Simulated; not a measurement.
InSb: single-point calculation

System: InSb (8 atoms in the cell).
Method: DFT LDA, scalar-relativistic, plane waves, PAW, no spin polarisation.

The structure derives from an entry of the Crystallography Open Database. It belongs to a series of runs on one base structure; here: all atoms moved at random (sigma 0.06 A a component), cell strained at random (sigma 0.03). Figures and captions count atoms from 1; the log counts them from 0 in places.

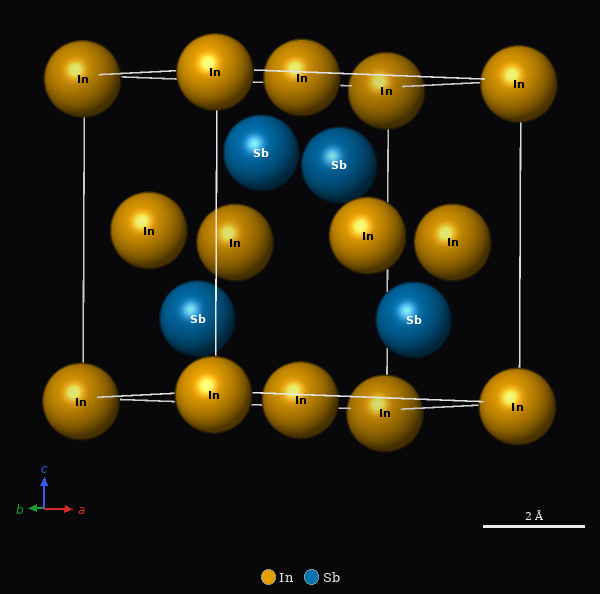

The input geometry (spheres-only view of the cell of the calculation, seen at an oblique angle).

The input
```yaml
crystal:
  lattice:
    - [6.5713569754, 0.0265099772, -0.0166967126]
    - [-0.0265099772, -6.5354801072, -0.2024527185]
    - [0.0166967126, -0.2024527185, -6.4316544323]
  atoms:
    - { symbol: In, position: [-0.0068211174, 0.4929732264, 0.5082276122] }
    - { symbol: In, position: [0.5023152057, 0.0095976049, 0.5007447547] }
    - { symbol: In, position: [0.4958703749, 0.4957216544, 0.0007953603] }
    - { symbol: In, position: [-0.0024086564, 0.0089619723, -0.0109857545] }
    - { symbol: Sb, position: [0.7346813195, 0.758981265, 0.7436300932] }
    - { symbol: Sb, position: [0.2511790164, 0.2384426445, 0.7529460587] }
    - { symbol: Sb, position: [0.266652021, 0.7492227797, 0.2504817019] }
    - { symbol: Sb, position: [0.7585318363, 0.2460988528, 0.2541601733] }
basis:
  ecutwfc: 350.0
kpoints:
  mp_grid: { grid: [4, 4, 4] }
hamiltonian:
  xc: lda
scf:
  occupations: { method: gaussian, width: 0.15 }
output:
  forces: true
  stress: true
  eigenvalues: true
```

Launched with:
```bash
dft run input.yaml --threads 1 --pin off --max-ram 2560MiB --backend cpu --events-out ev --progress --plain --runs-dir out
```

Log
```
Warning: basis.ecutwfc = 350 eV is below the records' recommended 420 eV, and the density's cutoff is lower with it unless basis.ecutrho_ratio is high enough to keep the records' density cutoff: compare with a run at a higher cutoff
Engine: dft, x86_64-unknown-linux-gnu
Pseudopotentials: kind: paw
Pseudopotential: In, paw, valence charge 13, recommended cutoff 420 eV (normal), In.paw
Pseudopotential: Sb, paw, valence charge 15, recommended cutoff 420 eV (normal), Sb.paw
Functional definition: SPW92
  exchange = slater_x
  correlation = pw_c
Crystal: 8 atoms, lattice volume = 275.944 Å³
Basis set: ecut = 350 eV, 4085 PW (Γ)
Bands: 68, of which v1, the nominal top of the filled ones, is band 56 counted from 1 (55 counted from 0)
Symmetry: 1 space group operations
Space group: P1 (ITA 1), of the structure as read, at distance tolerance 6.5e-5 Å
k-points: 36 of 64 (time reversal used)
Non-local potential: In, projectors of the file, l = 0: 2, l = 1: 2, l = 2: 2, l = 3: 2
Non-local potential: Sb, projectors of the file, l = 0: 2, l = 1: 2, l = 2: 2, l = 3: 2
PAW form: soft (Blöchl's): semilocal exchange-correlation on the pseudo side does not see the compensation charge
PAW frozen core: In, regenerated for the run's functional, and the local potential with it (the file was generated under x = pbe(κ = 0.804, μ = 0.2195149727645171), c = pbe(β = 0.06672455060314922))
PAW frozen core: Sb, regenerated for the run's functional, and the local potential with it (the file was generated under x = pbe(κ = 0.804, μ = 0.2195149727645171), c = pbe(β = 0.06672455060314922))
PAW one-centre angular grid: In, 590 points (default); XC on 64 Gauss nodes
PAW one-centre angular grid: Sb, 590 points (default); XC on 64 Gauss nodes
Initial density: superposition of atomic densities (neutral atoms: chi_scale 0, normalization atom), corrected by the library's trained network
Initial wavefunctions: pseudopotential atomic-orbital guess
Functional: x = slater, c = lda
SCF iter   1: F=—  HF=-47172.223881 eV  |F-HF|=—  |Δ(HF+E_count)|=         —  Δρ=7.03e-3  dr2=8.38e-2  ethr=1.77e-3  ⟨swp⟩=6.4  Hψ=9406  notcnv=0
preconditioner: auto → Resta (q_TF=auto, 2.348 Å⁻¹)  ε∞=3.1  [insulator: Δε(μ)=0.148 eV  Ē_g=13.166 eV  σ=0.150 eV  W_gap=0.50  n_scr=68 (ndim 8)  ℏωp=19.0 eV  f_vac=0.111  D(μ)=0.48/eV (n_scr^D=0)  ε∞_Penn≈3.1]
SCF iter   2: F=—  HF=-47172.198576 eV  |F-HF|=—  |Δ(HF+E_count)|=   2.53e-2  Δρ=2.87e-3  dr2=1.47e-2  ethr=7.49e-5  ⟨swp⟩=2.7  Hψ=5252  notcnv=0
SCF iter   3: F=—  HF=-47172.195479 eV  |F-HF|=—  |Δ(HF+E_count)|=   3.10e-3  Δρ=5.06e-4  dr2=5.97e-4  ethr=1.31e-5  ⟨swp⟩=3.0  Hψ=4351  notcnv=0
automatic band count: iteration 3 solves 66 bands in place of 68: the levels show a gap, and the empty bands left out lie too high to hold charge; the band table lists the bands solved (type scf.n_extra_bands for more)
SCF iter   4: F=—  HF=-47172.195579 eV  |F-HF|=—  |Δ(HF+E_count)|=   1.00e-4  Δρ=1.02e-4  dr2=5.07e-5  ethr=5.33e-7  ⟨swp⟩=1.8  Hψ=2478  notcnv=0
SCF iter   5: F=—  HF=-47172.195528 eV  |F-HF|=—  |Δ(HF+E_count)|=   5.08e-5  Δρ=4.01e-5  dr2=6.38e-6  ethr=4.53e-8  ⟨swp⟩=2.0  Hψ=4191  notcnv=0
SCF iter   6: F=—  HF=-47172.195528 eV  |F-HF|=—  |Δ(HF+E_count)|=   2.58e-8  Δρ=8.66e-6  dr2=2.61e-7  ethr=5.70e-9  ⟨swp⟩=2.0  Hψ=4271  notcnv=0
SCF iter   7: F=-47172.195528 eV  HF=-47172.195528 eV  |F-HF|=2.39e-9  |Δ(HF+E_count)|=   1.30e-7  Δρ=2.02e-6  dr2=1.54e-8  ethr=8.93e-11  ⟨swp⟩=10.5  Hψ=9890  notcnv=0
SCF 1 converged in 7 iterations: F = -47172.195528 eV  dr2 = 1.54e-8
  greatest PAW one-centre occupation: 0.998 electrons in one spin orbital (limit 2), on the Sb atom at site 5 (counted from 0), in its partial waves of l = 2
```

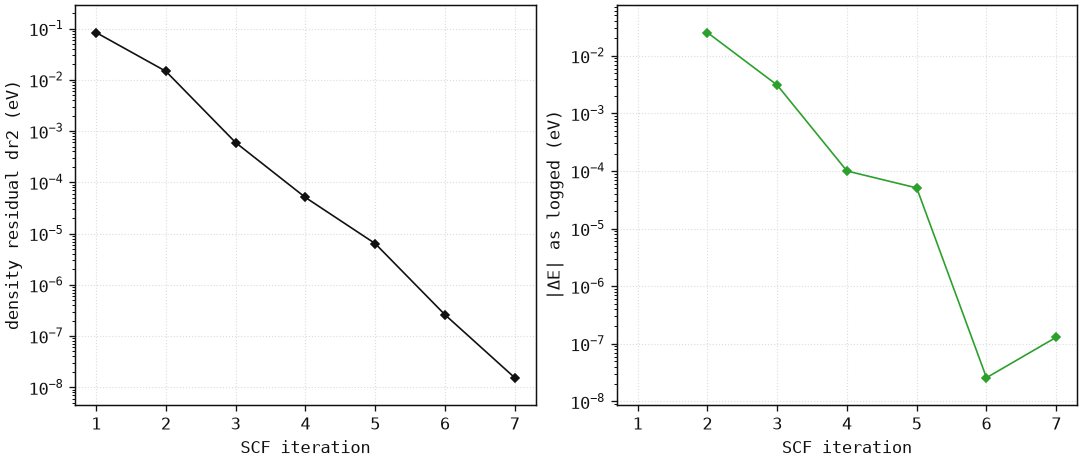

Convergence of the self-consistent field: density residual dr2 and size of the energy change against the SCF iteration. The residual falls at every step.

```
SCF converged after 7 iterations
Free energy (F): -47172.195528 eV
Harris-Foulkes:  -47172.195528 eV  (|F-HF|=2.39e-9)
Internal energy: -47172.190508 eV  (E = F + TS)
E sigma→0 (E₀):  -47172.193018 eV
Entropy (-TS):   -0.005020 eV (-0.628 meV/atom)
Fermi energy:    6.947991 eV
--- Per-component energies (eV) ---
  E_band       = -1092.926114
  E_kinetic    = 1810.443088
  E_local      = -12935.057151  (includes V_loc(G=0)·N_el)
  E_nonlocal   = 2947.669352
  E_hartree    = 5539.174859
  E_xc         = -1404.606042
  E_vxc        = -792.538657  (∫ρ·V_xc dr)
  E_paw        = -33771.798851  (= ΣΔE_a)
  E_vpaw       = -3201.797967  (= ΣTr[D̂ρ^β])
  E_aug_tail   = 0.000226  (compensation charges beyond the density's cutoff)
  E_ewald      = -9361.389429
  E_core_change = 3.373440  (= ΣΔE_core)
  E_smearing   = -0.005020  (= −TS)
  E_closure    = -0.000000  (closes the sum)
  Σ components = -47172.195528   (vs F -47172.195528, Δ=0.00e0)
--- Forces (eV/Å), atoms counted from 1 ---
  atom   1  In     0.11552898    -0.55429948     0.13931903
  atom   2  In    -0.71787463     0.14881065     0.34510757
  atom   3  In    -0.04422946     0.10728793    -0.10204090
  atom   4  In    -0.51164289     1.08215374    -0.78600205
  atom   5  Sb     0.99625437     0.54283954    -0.42180864
  atom   6  Sb     0.61321481    -0.85305311     0.41160821
  atom   7  Sb    -0.64697408    -0.10372201    -0.04900777
  atom   8  Sb     0.19573719    -0.37002086     0.46281926
  max |Σ_I F_I| component: 1.43e-5 eV/Å
--- Stress (GPa, compression-positive) ---
       -1.049100      -0.542076       0.706575
       -0.542077      -0.897429      -2.426852
        0.706575      -2.426852      -0.403994
  P = ⅓ Tr σ = -0.7835 GPa (-7.835 kbar)
--- Band table (eV; the first three rows and the last of 36) ---
  k-point 0: bands = ["-21.7436", "-21.7262", "-21.7132", "-21.7090", "-21.6990", "-21.6693", "-21.6595", "-21.6518", "-21.6430", "-21.6376", "-21.6309", "-21.6151", "-21.6103", "-21.6014", "-21.5957", "-21.4757", "-21.4706", "-21.4559", "-21.4512", "-21.4451", "-7.8000", "-7.7781", "-7.7446", "-7.6905", "-7.6493", "-7.6474", "-7.6424", "-7.6319", "-7.6154", "-7.5961", "-7.5843", "-7.5706", "-7.5672", "-7.5610", "-7.5431", "-7.5386", "-7.5351", "-7.5343", "-7.5003", "-7.4921", "-3.8606", "-2.0661", "-1.9429", "-1.7726", "0.8179", "0.9739", "1.1068", "4.4284", "4.5676", "4.6172", "4.6650", "4.6854", "5.0173", "6.2802", "6.7460", "6.8424", "7.0847", "7.7727", "7.9562", "8.0727", "8.1799", "8.2662", "8.6735", "9.5651", "9.8846", "10.1530"]
  k-point 1: bands = ["-21.7436", "-21.7262", "-21.7132", "-21.7090", "-21.6990", "-21.6693", "-21.6595", "-21.6517", "-21.6429", "-21.6376", "-21.6309", "-21.6151", "-21.6103", "-21.6014", "-21.5957", "-21.4757", "-21.4706", "-21.4559", "-21.4512", "-21.4450", "-7.7969", "-7.7715", "-7.7400", "-7.6946", "-7.6493", "-7.6483", "-7.6440", "-7.6322", "-7.6124", "-7.5978", "-7.5846", "-7.5738", "-7.5668", "-7.5613", "-7.5487", "-7.5387", "-7.5379", "-7.5335", "-7.5010", "-7.4926", "-3.6735", "-2.3891", "-2.0015", "-1.8255", "0.9506", "1.0276", "1.7344", "4.1969", "4.2899", "4.3868", "4.5613", "4.7777", "4.8550", "4.9468", "6.2864", "6.3481", "7.9205", "8.2607", "8.4993", "8.6886", "8.9319", "9.1051", "9.2747", "9.5803", "10.5921", "10.7403"]
  k-point 2: bands = ["-21.7436", "-21.7262", "-21.7132", "-21.7090", "-21.6990", "-21.6693", "-21.6595", "-21.6517", "-21.6429", "-21.6376", "-21.6309", "-21.6151", "-21.6103", "-21.6014", "-21.5957", "-21.4757", "-21.4706", "-21.4559", "-21.4512", "-21.4450", "-7.7935", "-7.7636", "-7.7348", "-7.7008", "-7.6511", "-7.6492", "-7.6439", "-7.6335", "-7.6063", "-7.6013", "-7.5838", "-7.5777", "-7.5664", "-7.5614", "-7.5552", "-7.5416", "-7.5376", "-7.5330", "-7.5018", "-7.4931", "-3.2210", "-3.0434", "-1.9909", "-1.8142", "1.0219", "1.0884", "3.1093", "3.1782", "4.0309", "4.0596", "4.2181", "4.2279", "5.3244", "5.3949", "5.5458", "5.5495", "8.2281", "8.3522", "9.1314", "9.3156", "10.0240", "10.2688", "10.6943", "10.9566", "11.2200", "11.2940"]
  k-point 35: bands = ["-21.7436", "-21.7262", "-21.7132", "-21.7090", "-21.6990", "-21.6693", "-21.6595", "-21.6517", "-21.6429", "-21.6376", "-21.6309", "-21.6151", "-21.6103", "-21.6014", "-21.5957", "-21.4757", "-21.4706", "-21.4559", "-21.4512", "-21.4451", "-7.7895", "-7.7635", "-7.7323", "-7.7000", "-7.6545", "-7.6528", "-7.6462", "-7.6254", "-7.6146", "-7.6027", "-7.5984", "-7.5818", "-7.5666", "-7.5624", "-7.5553", "-7.5394", "-7.5355", "-7.5283", "-7.4999", "-7.4906", "-2.7311", "-2.6695", "-2.4001", "-2.2654", "1.0651", "1.2698", "1.3247", "1.4223", "5.6042", "5.6630", "5.7674", "5.8052", "5.9364", "6.0212", "6.0911", "6.3014", "7.0117", "7.0746", "7.3796", "7.5073", "10.3198", "10.4584", "10.5511", "10.6292", "10.6701", "10.7318"]
```

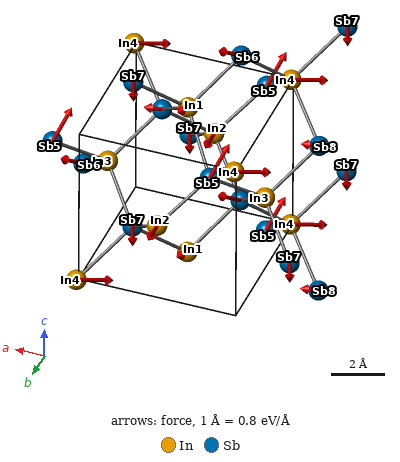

Forces on the atoms as red arrows (ball-and-stick view of the cell of the calculation, set on other vectors, seen at an oblique angle; bonded neighbours outside the cell are drawn too; atoms are numbered from 1 in the order of the input). The largest act on In4 (1.43 eV/Å); Sb5 (1.21 eV/Å); Sb6 (1.13 eV/Å); In2 (0.81 eV/Å), among others. The geometry is not a stationary point of this energy.

Results in brief

```tsv
quantity	value
outcome	converged
space group (tolerance 0.01 Å)	P1 (1)
electrons treated	112
free energy	−47172.1955 eV
Fermi energy	6.948 eV
gap on the k-point mesh	0.17 eV
pressure	−0.78 GPa
largest force (length of the vector)	1.432 eV/Å
hardware	1 thread of AMD EPYC (Zen 4), 32 GiB of memory available, shared host
wall time	21 s
peak memory	0.68 GiB
```

Warnings of the run: the cutoff is below the recommended one.
